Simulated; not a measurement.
# Bilayer T-PbI2: surface electronic structure, part 2 of 4

Aim: the bands that angle-resolved photoemission would see on bilayer T-PbI2, and the vacuum level.

DFT, PBEsol, plane-wave PAW, default files, scalar-relativistic (the session's first sound run).

So far, gap on the k-mesh (eV): step 2 (the crystal that the slab is cut from) 2.12.

**3. Relaxation**

System of this step: PbI2. The cell holds 6 atoms: 4 I and 2 Pb. Cell: a = 4.555 Å, b = 4.555 Å, c = 25.675 Å, α = 90.0°, β = 90.0°, γ = 120.0°. It derives from PbI2. How the cell was made: sheets cut from a layered crystal; 2 sheets. Regions: L1, 1 atom (1 I); L2, 1 atom (1 Pb); L3, 1 atom (1 I); mid, 1 atom (1 I); rest, 2 atoms (1 Pb and 1 I). Vacuum lies along c.

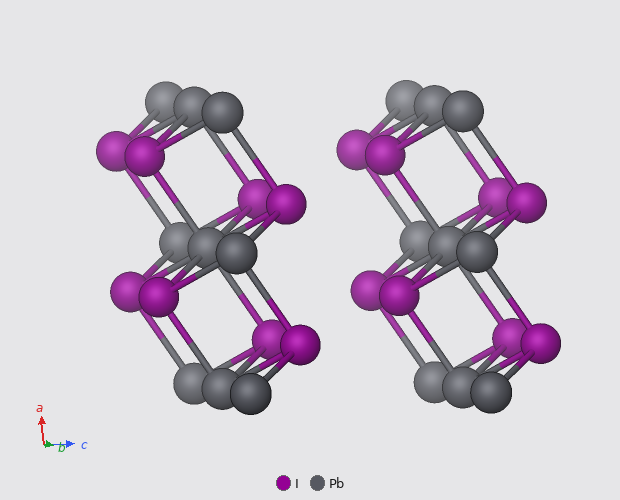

The cell of this step (iodine purple, lead dark grey). 2×2×1 cells are drawn. Some periodic images of atoms are drawn too.

The cut or typed positions aren't at rest, and spectra shift with geometry, so the relaxation comes first. A dispersion term is on, which sets the spacing of the sheets.

input.yaml reads:

```yaml
crystal:
  lattice:
    - [4.555, 0.0, 0.0]
    - [-2.2775, 3.944745714, 0.0]
    - [0.0, 0.0, 25.67481]
  atoms:
    - { symbol: I, position: [0.333333333, 0.666666667, 0.707884888] }
    - { symbol: Pb, position: [0.0, 0.0, 0.635872476] }
    - { symbol: I, position: [0.666666667, 0.333333333, 0.563860064] }
    - { symbol: I, position: [0.333333333, 0.666666667, 0.436139936] }
    - { symbol: Pb, position: [0.0, 0.0, 0.364127524] }
    - { symbol: I, position: [0.666666667, 0.333333333, 0.292115112] }
kpoints:
  mp_grid: { grid: [6, 6, 1] }
scf:
  occupations: { method: fermi_dirac, width: 0.02 }
  n_extra_bands: 8
hamiltonian:
  xc: pbesol
  pseudopotentials: { kind: paw }
  dispersion: d3bj
output:
  forces: true
  write_potential: true
  volumetric_format: []
relax:
  f_tol: 0.03
  max_steps: 45
  cell: { fix: [c, alpha, beta] }
```

Run with:

```bash
$ dft run input.yaml --threads 4 --pin off --max-ram 12288MiB --backend cpu --events-out ev --progress --plain --runs-dir out
```

Numbers of over 12 decimals in the logs are rounded to 6 here.

The log of the run:

```text
[...]
Crystal: 6 atoms, lattice volume = 461.333 Å³
Basis set: ecut = 420 eV, 9043 PW (Γ), exchange–correlation on 64×64×360 points (8 copies of the dense FFT grid, shifted against one another)
Bands: 56, of which v1, the nominal top of the filled ones, is band 48 counted from 1 (47 counted from 0)
Symmetry: 12 space group operations
[...]
k-points: 7 of 36
[...]
SCF iter   1: F=—  HF=-53244.165930 eV  |F-HF|=—  |Δ(HF+E_count)|=         —  Δρ=1.51e-3  dr2=3.35e-2  ethr=1.77e-3  ⟨swp⟩=11.9  Hψ=1947  notcnv=0
[...]
SCF iter   7: F=-53244.160190 eV  HF=-53244.160190 eV  |F-HF|=1.75e-7  |Δ(HF+E_count)|=   9.35e-7  Δρ=4.08e-6  dr2=7.16e-8  ethr=1.04e-10  ⟨swp⟩=8.0  Hψ=2878  notcnv=0
SCF 1 converged in 7 iterations: F = -53244.160190 eV  dr2 = 7.16e-8
[...]
relax step   1: F+E_penalty+E_count = -53244.16018973 eV  Δ(F+E_penalty+E_count) = +0.000e0 eV  max|allowed force component| = 4.854e-2 eV/Å  Δτ_max = 0.0000 Å  P = -0.455 GPa  Ω = 461.333 Å³  fix = [c, alpha, beta]  reactions: c -0.313 GPa  (7 SCF iters, dr2 threshold 1.00e-7 eV, accepted)
Crystal: 6 atoms, lattice volume = 447.444 Å³
Basis set: ecut = 420 eV, 8755 PW (Γ), exchange–correlation on 64×64×360 points (8 copies of the dense FFT grid, shifted against one another)
[...]
iter 1 solved again at ethr=3.67e-5 eV; its pass at ethr=3.10e-3 eV (dr2=3.53e-2 eV) is discarded
[...]
SCF iter   7: F=-53244.208031 eV  HF=-53244.208031 eV  |F-HF|=9.68e-8  |Δ(HF+E_count)|=   3.07e-7  Δρ=5.52e-6  dr2=1.01e-7  ethr=6.25e-10  ⟨swp⟩=11.0  Hψ=2970  notcnv=0
SCF 2 converged in 7 iterations: F = -53244.208031 eV  dr2 = 1.01e-7
relax step   2: F+E_penalty+E_count = -53244.20803112 eV  Δ(F+E_penalty+E_count) = -4.784e-2 eV  max|allowed force component| = 1.024e-1 eV/Å  Δτ_max = 0.1943 Å  P = -0.199 GPa  Ω = 447.444 Å³  energy of the carried Pulay correction = +8.996e-4 eV  fix = [c, alpha, beta]  reactions: c -0.102 GPa  (7 SCF iters, dr2 threshold 6.00e-7 eV, accepted)
Crystal: 6 atoms, lattice volume = 440.804 Å³
Basis set: ecut = 420 eV, 8683 PW (Γ), exchange–correlation on 64×64×360 points (8 copies of the dense FFT grid, shifted against one another)
[...]
SCF iter   6: F=-53244.213698 eV  HF=-53244.213698 eV  |F-HF|=1.21e-7  |Δ(HF+E_count)|=   1.35e-6  Δρ=6.94e-6  dr2=2.00e-7  ethr=6.25e-10  ⟨swp⟩=9.0  Hψ=2966  notcnv=0
SCF 3 converged in 6 iterations: F = -53244.213698 eV  dr2 = 2.00e-7
relax step   3: F+E_penalty+E_count = -53244.21369812 eV  Δ(F+E_penalty+E_count) = -5.667e-3 eV  max|allowed force component| = 9.010e-2 eV/Å  Δτ_max = 0.0472 Å  P = +0.093 GPa  Ω = 440.804 Å³  energy of the carried Pulay correction = +1.346e-3 eV  fix = [c, alpha, beta]  reactions: c +0.159 GPa  (6 SCF iters, dr2 threshold 6.00e-7 eV, accepted)
[...]
relax step   4: F+E_penalty+E_count = -53244.21669889 eV  Δ(F+E_penalty+E_count) = -3.001e-3 eV  max|allowed force component| = 5.113e-3 eV/Å  Δτ_max = 0.0380 Å  P = -0.003 GPa  Ω = 438.538 Å³  energy of the carried Pulay correction = +1.501e-3 eV  fix = [c, alpha, beta]  reactions: c +0.008 GPa  (6 SCF iters, dr2 threshold 5.07e-7 eV, accepted)
Basis set: ecut = 420 eV, 8647 PW (Γ), exchange–correlation on 60×60×360 points (8 copies of the dense FFT grid, shifted against one another)
[...]
SCF iter   1: F=—  HF=-53244.215094 eV  |F-HF|=—  |Δ(HF+E_count)|=         —  Δρ=3.68e-5  dr2=1.15e-6  ethr=1.15e-6  ⟨swp⟩=3.1  Hψ=2957  notcnv=0
eigensolver tolerance schedule: the retry pair's looser diagonalisation over-reported the residual by 957.96 of it (diagonalisation noise at 0.55 of the residual, at the tolerance the schedule requests for it); recorded, not acted on — ethr = c·dr2/N_el stays at c = 1.0e-1
[...]
SCF iter   2: F=—  HF=-53244.215211 eV  |F-HF|=—  |Δ(HF+E_count)|=   1.17e-4  Δρ=1.80e-5  dr2=2.80e-7  ethr=1.20e-9  ⟨swp⟩=2.9  Hψ=847  notcnv=0
[...]
SCF iter   7: F=-53244.215211 eV  HF=-53244.215211 eV  |F-HF|=7.28e-12  |Δ(HF+E_count)|=  1.24e-10  Δρ=3.90e-8  dr2=8.71e-12  ethr=1.00e-12  ⟨swp⟩=7.1  Hψ=2237  notcnv=0
SCF 5 converged in 7 iterations: F = -53244.215211 eV  dr2 = 8.71e-12
relax step   5: F+E_penalty+E_count = -53244.21521093 eV  Δ(F+E_penalty+E_count) = +1.488e-3 eV  max|allowed force component| = 5.095e-3 eV/Å  Δτ_max = 0.0000 Å  P = -0.003 GPa  Ω = 438.538 Å³  fix = [c, alpha, beta]  reactions: c +0.008 GPa  stress off target by 8.82e-3 GPa on what of the cell is left free  SCF on the basis re-selected at this cell (its energy is not comparable with the rows above)  (7 SCF iters)
basis re-selected at this cell: Δ(F+E_penalty+E_count) = +1.488e-3 eV, ΔP = -0.001 GPa vs the last step (what re-selecting the basis moved, of the pressure what is left beyond the Pulay correction that the steps carried, after the strain that the cell walked since its last selection, with what the two solves' SCF thresholds leave and, on support functions, any second-order correction that the steps lacked; it is no measure of the basis error at this ecutwfc). The dense FFT grid was sized anew with the basis: this SCF ran on 30×30×180 points, the steps before it on 32×32×180, so part of this shift can come from that change (see relax.cell in the input reference). [rest of the remark cut]
WARN: The output density's exchange-correlation potential varies sharply where the density is thin. Do not read a vacuum level from v_tot or v_xc, or from such a field of the output density. On a cell that repeats whose density bears no net charge and no dipole along the vacuum's axis use v_es (v_loc + v_h of the components); under efield.dipole_correction with no amplitude use v_es + v_field, which holds any externa [...]
SCF converged after 7 iterations
Free energy (F): -53244.215211 eV
[...]
Internal energy: -53244.215211 eV  (E = F + TS)
E sigma→0 (E₀):  -53244.215211 eV
Fermi energy:    1.466143 eV
[...]
--- Forces (eV/Å), atoms counted from 1 ---
  atom   1  I     -0.00000000     0.00000000     0.00456051
  atom   2  Pb     0.00000000    -0.00000000     0.00107693
  atom   3  I      0.00000000    -0.00000000    -0.00509503
  atom   4  I     -0.00000000     0.00000000     0.00509503
  atom   5  Pb     0.00000000     0.00000000    -0.00107693
  atom   6  I      0.00000000    -0.00000000    -0.00456051
  max |Σ_I F_I| component: 5.20e-18 eV/Å
--- Stress (GPa, compression-positive) ---
       -0.008819       0.000000      -0.000000
        0.000000      -0.008819      -0.000000
       -0.000000      -0.000000       0.007728
  P = ⅓ Tr σ = -0.0033 GPa (-0.033 kbar)
--- Band table (eV; the first three rows and the last of 7) ---
  k-point 0: bands = [... 44 lower, -0.4651, -0.3952, -0.3952, 0.3154, 2.6092, 2.7914, 3.5803, 3.5803, ... 4 higher]
  k-point 1: bands = [... 44 lower, -0.5485, -0.3722, 0.0656, 0.2643, 3.0839, 3.3410, 3.6654, 3.8046, ... 4 higher]
  k-point 2: bands = [... 44 lower, -0.7183, -0.4613, -0.3834, -0.0438, 3.1719, 3.4817, 4.0165, 4.1031, ... 4 higher]
  k-point 6: bands = [... 44 lower, -0.6932, -0.6932, -0.3829, 0.0986, 3.6590, 3.6590, 4.2743, 4.2743, ... 4 higher]
--- Relaxed structure (4 steps of the walk, 4 accepted, 1 SCFs on fresh bases) ---
  F+E_penalty+E_count = -53244.21521093 eV   max|allowed force component| = 5.095e-3 eV/Å   (the final SCF, on the basis selected at the relaxed cell)
  cell:  # Å, volume = 438.5382 Å³
    - [4.441041, 0.0, 0]
    - [-2.220520, 3.846054, 0]
    - [0, 0, 25.67481]
  atoms:
    - { symbol: I, position: [0.333333, 0.666667, 0.705659] }
    - { symbol: Pb, position: [-3.030841045481776e-18, 0, 0.631678] }
    - { symbol: I, position: [0.666667, 0.333333, 0.557958] }
    - { symbol: I, position: [0.333333, 0.666667, 0.442042] }
    - { symbol: Pb, position: [3.0308410454817756e-18, 0, 0.368322] }
    - { symbol: I, position: [0.666667, 0.333333, 0.294341] }
```

It took 7.8 s on 4 threads of Intel Xeon 6975P-C (Granite Rapids), shared host; peak memory 1.1 GiB.

Relaxation path:

| step | energy less that of the first step (eV) | largest force component (eV/Å) | pressure (GPa) | volume (Å³) |
| --- | --- | --- | --- | --- |
| 1 | 0.0000 | 0.0485 | -0.46 | 461.33 |
| 2 | -0.0478 | 0.1024 | -0.20 | 447.44 |
| 3 | -0.0535 | 0.0901 | 0.09 | 440.80 |
| 4 | -0.0565 | 0.0051 | 0.00 | 438.54 |
| 5* | -0.0550 | 0.0051 | 0.00 | 438.54 |

Relaxation steps marked * repeat the geometry before them on a plane-wave basis chosen anew for their cell, so energy and pressure can jump there.

Forces are held to the 12 operations that the run works with; a distortion that breaks them can't arise in this run.

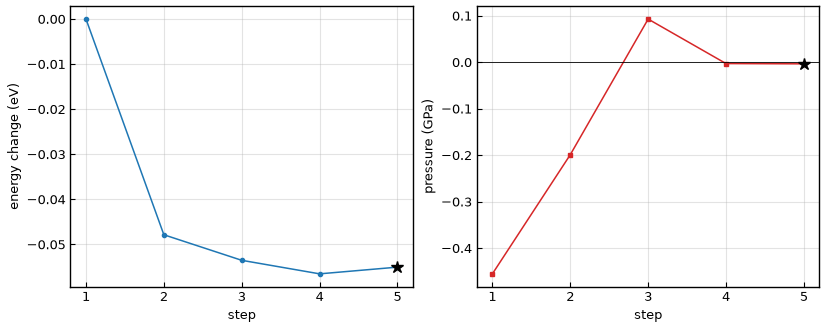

Energy and pressure along the relaxation. Stars mark steps on a basis chosen anew.

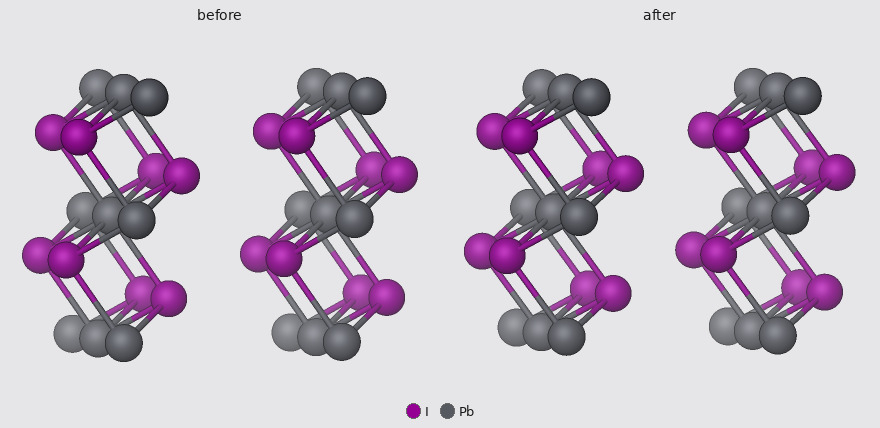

The structure before and after the relaxation, drawn at the same scale.

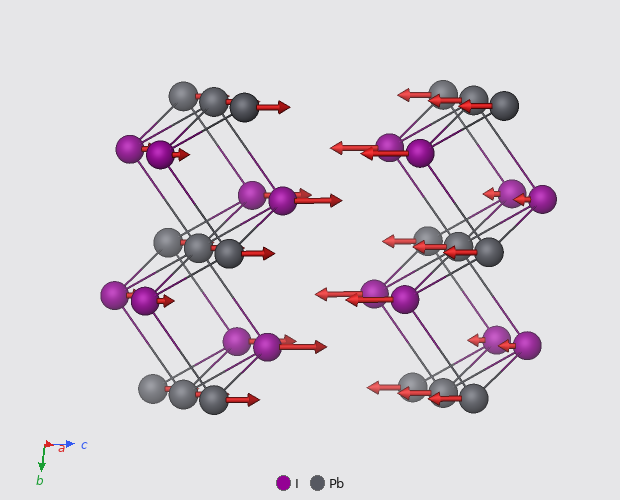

Displacements in the relaxation, exaggerated, measured against the changing cell; the longest in the cell stands for 0.15 Å. 2×2×1 cells are drawn. Some periodic images of atoms are drawn too.

| cell as run | before | after | change |
| --- | --- | --- | --- |
| a (Å) | 4.555 | 4.441 | -2.5 % |
| b (Å) | 4.555 | 4.441 | -2.5 % |

The atoms that moved most (Å, along periodic axes as changes of fractional coordinates times the final cell, across vacuum about the mean position):

| atom | dx | dy | dz | length |
| --- | --- | --- | --- | --- |
| I4 | 0.000 | 0.000 | 0.152 | 0.152 |
| I3 | 0.000 | 0.000 | -0.152 | 0.152 |
| Pb5 | 0.000 | 0.000 | 0.108 | 0.108 |
| Pb2 | 0.000 | 0.000 | -0.108 | 0.108 |
| I1 | 0.000 | 0.000 | -0.057 | 0.057 |
| I6 | 0.000 | 0.000 | 0.057 | 0.057 |

Final coordinates:

```xyz
6
Lattice="4.4410 0.0000 0.0000 -2.2205 3.8461 0.0000 0.0000 0.0000 25.6748" Properties=species:S:1:pos:R:3
I     0.0000    2.5640   18.1177
Pb    0.0000    0.0000   16.2182
I     2.2205    1.2820   14.3255
I     0.0000    2.5640   11.3493
Pb    0.0000    0.0000    9.4566
I     2.2205    1.2820    7.5572
```

This step gave:

```
free energy                                                         : -53244.2152 eV
Fermi energy                                                        : 1.466 eV
pressure                                                            : -0.003303 GPa
gap on the k-mesh                                                   : 2.294 eV
ionisation potential, upper face                                    : 6.050 eV
upper vacuum level less the lowest empty level (Kohn–Sham affinity) : 3.756 eV
ionisation potential, lower face                                    : 6.050 eV
```

The relaxation ends with a largest force component of 0.0051 eV/Å.

(Part 2 of 4 ends here.)

[Logs are printed without paths, hosts, clocks, repeated set-up lines and the standing remarks that a program may print on its own settings, such as how far it seeks lower states.]

[Hosts, paths, dates, database ids (printed as entryN), source tags and the programs' standing remarks are cut or masked in the printed files.]

[Maps of the electrostatic potential energy from the program leave out the sawtooth potential of an applied field or a dipole correction, so their vacuum need not be flat; work functions include it.]
